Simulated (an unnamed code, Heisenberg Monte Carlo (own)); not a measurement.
# Two sublattices by hand: the ordering temperature of InNi2SbO6

Given the couplings of InNi2SbO6, at what temperature do the two kinds of site order in mean field, and which carries the larger order?

Calculated with the unnamed code; PBE with U = 6 eV on Ni d; plane-wave spin-polarised DFT, collinear, default PAW files, exchange couplings from one run's states.

The experiments to compare with:

“Spin and Dipole Ordering in Ni2InSbO6 and Ni2ScSbO6 with corundum-related structure” (2013, arxiv:1304.0474) reports for Ni2InSbO6, trigonal corundum-related Ni3TeO6 type, by SQUID magnetometry (solid state reaction ceramic): ordering temperature (Neel temperature) 76 K [estimated from the maximum slope of M/H x T versus T].

### Step 1. Starting point

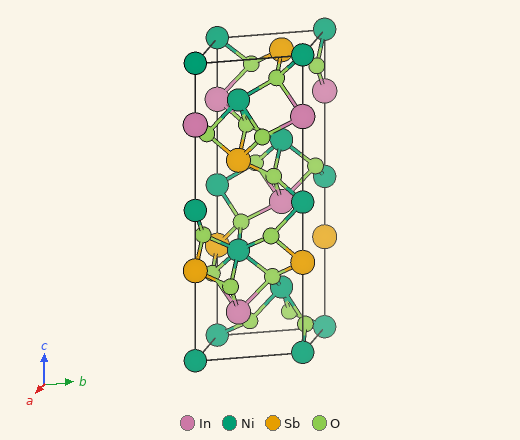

Start, viewed slightly off an axis; indium pink, nickel teal, antimony orange, oxygen green. This picture shows the conventional cell, with its axes. Bonds to atoms that aren't drawn are left out. Some periodic images of atoms are drawn too.

As a file:

```cif
data_structure
_symmetry_space_group_name_H-M 'P 1'
_symmetry_Int_Tables_number 1
_cell_length_a 5.6432
_cell_length_b 5.6432
_cell_length_c 5.6432
_cell_angle_alpha 55.858
_cell_angle_beta 55.858
_cell_angle_gamma 55.858
_cell_volume 114.87
loop_
_atom_site_label
_atom_site_type_symbol
_atom_site_fract_x
_atom_site_fract_y
_atom_site_fract_z
_atom_site_occupancy
In1 In 0.20568 0.20568 0.20568 1
Ni2 Ni 0.99837 0.99837 0.99837 1
Ni3 Ni 0.49317 0.49317 0.49317 1
Sb4 Sb 0.69595 0.69595 0.69595 1
O5 O 0.78646 0.08386 0.41287 1
O6 O 0.08386 0.41287 0.78646 1
O7 O 0.41287 0.78646 0.08386 1
O8 O 0.30214 0.88285 0.61504 1
O9 O 0.88285 0.61504 0.30214 1
O10 O 0.61504 0.30214 0.88285 1
```

### Step 2. Given

The input, input.yaml:

```yaml
crystal:
  lattice:
    - [2.6431540372, 1.5260256949, 4.7466677741]
    - [-2.6431540372, 1.5260256949, 4.7466677741]
    - [0.0, -3.0520513898, 4.7466677741]
  atoms:
    - { symbol: In, position: [0.205683, 0.205683, 0.205683] }
    - { symbol: Ni, position: [0.998368, 0.998368, 0.998368], spin: 1.7 }
    - { symbol: Ni, position: [0.49317433, 0.49317433, 0.49317433], spin: -1.7 }
    - { symbol: Sb, position: [0.695951, 0.695951, 0.695951] }
    - { symbol: O, position: [0.786458, 0.083862, 0.412867] }
    - { symbol: O, position: [0.083862, 0.412867, 0.786458] }
    - { symbol: O, position: [0.412867, 0.786458, 0.083862] }
    - { symbol: O, position: [0.30214, 0.88285, 0.615045] }
    - { symbol: O, position: [0.88285, 0.615045, 0.30214] }
    - { symbol: O, position: [0.615045, 0.30214, 0.88285] }
magnetization:
  spin_polarized: true
kpoints:
  mp_grid: { grid: [6, 6, 6] }
  band_path:
    path:
      - [0.0, 0.0, 0.0]
      - [-0.5, -0.5, -0.5]
      - [-0.5, -0.2355723052, -0.7644276948]
      - [-0.2355723052, 0.2355723052, -0.5]
      - [0.0, 0.0, -0.5]
      - [0.0, 0.0, 0.0]
      - [0.0, 0.3677861526, -0.3677861526]
    npoints: 11
hamiltonian:
  xc: pbe
  hubbard:
    sites: [{ species: Ni, l: d, u_eff: 6.0, starting_ns: occupation_matrices }]
scf:
  occupations: { method: fermi_dirac, width: 0.1 }
  lower_state_search: "off"
output:
  write_bands: true
  eigenstates:
    nscf_kmesh: { grid: [6, 6, 6] }
    top_band: c100
    exchange_couplings: { magnetic: [{ species: Ni }] }
checkpoint:
  read: ground.run
```

On the command line:

```bash
$ dft run input.yaml --threads 4 --pin off --max-ram 15360MiB --backend cpu --events-out ev --progress --plain --runs-dir out
```

Numbers of over 12 decimals in the logs are rounded to 6 here.

What it wrote:

```text
[...]
k-point 1 ↑: bands = [... 46 lower, 8.7328, 8.8249, 9.3523, 9.4590, 11.7027, 13.6870, 13.7319, 15.0848, ... 9 higher]
  k-point 2 ↑: bands = [... 46 lower, 8.5572, 8.6524, 9.2793, 9.4912, 12.6624, 13.6236, 13.7695, 14.7869, ... 9 higher]
  k-point 39 ↓: bands = [... 46 lower, 8.7371, 8.7371, 9.2566, 9.2566, 13.3660, 13.9390, 13.9390, 14.1814, ... 9 higher]
Occupation matrices written to <dir>
[key lines of the parts left out:]
SCF converged after 17 iterations
Magnetization: -0.0000 μB (50.0000 up, 50.0000 down)
Free energy (F): -27160.684610 eV
Fermi energy:    10.524904 eV
```

The job ended after 13 min (4 threads of Arm Neoverse V1, shared host; peak memory 2.9 GiB).

This run about the antiferromagnetic state, at constrained moments, gave the couplings below, with E = −Σ J_ij e_i·e_j over ordered pairs of unit vectors. The magnetic atoms fall into two kinds: Ni(A) (Ni2) and Ni(B) (Ni3). For one atom of each kind the table lists the shells whose term z × |J| reaches 10 % of the larger total from either end (a cut chosen so that the result stays within 4 % of the full sum); s is +1 for parallel and −1 for opposed moments in this state.

| from | to | distance (Å) | z | s | J (meV) | z s J (meV) |
| --- | --- | --- | --- | --- | --- | --- |
| Ni(A) | Ni(B) | 3.82 | 3 | -1 | -1.16 | 3.48 |
| Ni(A) | Ni(B) | 3.91 | 3 | -1 | -2.61 | 7.83 |
| Ni(B) | Ni(A) | 3.82 | 3 | -1 | -1.16 | 3.48 |
| Ni(B) | Ni(A) | 3.91 | 3 | -1 | -2.61 | 7.83 |

### Step 3. The molecular fields

Let m_A and m_B be the thermal means along each atom's own direction. Each pair counts twice, so an atom of kind a feels h_a = 2 Σ_b M_ab m_b, with M_ab the sum of z s J from a to the atoms of kind b. For classical unit spins m_a ≈ h_a/(3 k_BT) near the transition, so order sets in where k_BT = (2/3) λ, with λ the largest eigenvalue of M.

| M (meV) | to Ni(A) | to Ni(B) |
| --- | --- | --- |
| from Ni(A) | 0 | 11.31 |
| from Ni(B) | 11.31 | 0 |

λ = (M_AA + M_BB)/2 + √[((M_AA − M_BB)/2)² + M_AB M_BA] = 0 + √[(0)² + 127.9] = 11.3 meV, so T = 2 × 11.31 / (3 × 0.08617) = 87.5 K. The program, with all shells, gives 85.7 K.

### Step 4. Summary of results

* largest eigenvalue of M: 11.3 meV
* mean-field temperature by hand: 87.5 K
* mean-field temperature of the program: 85.7 K

The 2 × 2 matrix gives a mean-field temperature of 87.5 K, 2.1 % from the program's value. The eigenvector has m_B/m_A = 1: just below the transition both kinds order alike. With fluctuations the other estimates are 54.0 K by Tyablikov, 56.7 K by Monte Carlo (own code), smoothed heat-capacity peak and 62.9 K by its susceptibility peak.

**Limits.** On simple test lattices, Monte Carlo cells of this size put the heat-capacity peak about 5 % under the transition. The temperatures are classical; the common factor (S+1)/S = 2 would raise each of them, so which level comes nearest to experiment can rest on a cancellation. This exercise is set only for crystals whose listed pairs give the program's mean-field value within 4 %, so that agreement is no test of the method. Temperatures are for classical spins of fixed length. The cell is a computed entry of a database, at its computed volume; whether it is the phase that this substance takes at low temperature was not checked, so the results belong to this structure alone. The program's own search for lower states was off in the run that this rests on.

Comparison with the measured values:

| quantity | measured | mean field, by hand | Tyablikov | Monte Carlo (own code), smoothed heat-capacity peak | its susceptibility peak |
| --- | --- | --- | --- | --- | --- |
| ordering temperature (K) | 76 | 88 (+15.1 %) | 54 (-29.0 %) | 57 (-25.4 %) | 63 (-17.3 %) |

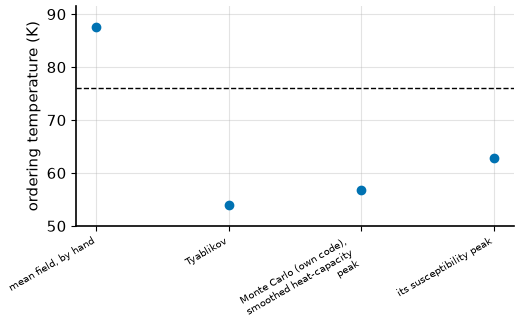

The ordering temperature by level; the dashed line is the measured value.

Measured values from arxiv:1304.0474 (2013).

**Verdict.** For the ordering temperature, of the levels listed nearest comes mean field, by hand (+15.1 %, fair agreement) and farthest Tyablikov (-29.0 %, fair agreement). No cell relaxation is part of this session.

[Logs and program files are shortened in this print: banners, set-up blocks, solver, clock and traceback lines can be left out without a mark of their own.]

[Logs are printed without paths, hosts, clocks, repeated set-up lines and the standing remarks that a program may print on its own settings, such as how far it seeks lower states.]

[Hosts, paths, dates, database ids (printed as entryN), source tags and the programs' standing remarks are cut or masked in the printed files.]

[Where a cell is said to come from a database of computed structures, the database is the Materials Project.]
